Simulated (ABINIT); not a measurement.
# Soft modes of Sb

Sb, cubic, space group Pm3̄m (No. 221); a = 3.043 Å. Frequencies computed with LDA in ABINIT by linear response on a 4 × 4 × 4 mesh of wavevectors (a plane-wave cutoff of 980 eV and 12 × 12 × 12 k-points), at the computed lattice constants.

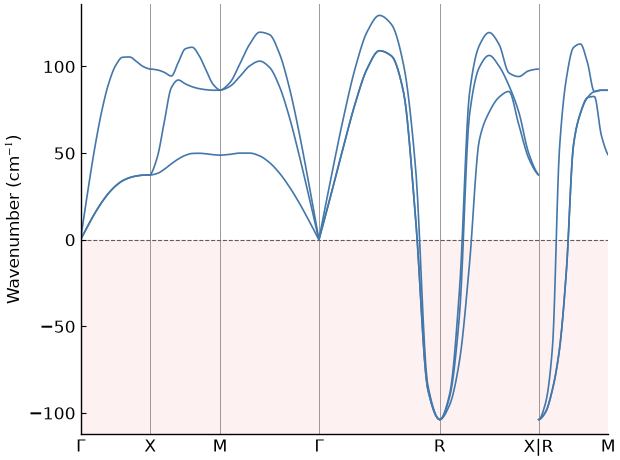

What lies below zero in the plot are imaginary frequencies. Three branches dip below zero; the softest mode has 104i cm⁻¹, at R. A static lattice of this kind isn't a minimum of the energy with LDA: displacing the atoms along the softest mode lowers it. Vibrations at finite temperature, which this calculation leaves out, can still hold such a structure together.

This is not the usual form of Sb, which has the space group R3̄m.

Wall times in the study that this comes from, which may hold more runs than are used here (ABINIT, LDA, Sb, 1 atom, k-mesh 12×12×12, cutoff 36 Ha), on shared hosts:

| run | q-mesh | hardware | wall time |
| --- | --- | --- | --- |
| single point | – | 4 MPI ranks of Arm Neoverse V1 | 12 s |
| phonons by linear response | 4×4×4 | 4 MPI ranks of Arm Neoverse V1 | 35 min |
| phonon dispersion | 4×4×4 | 1 thread of Arm Neoverse V1 | 0.53 s |

Each time is that of one step. Some steps read the files of earlier runs, which need not all be listed here.
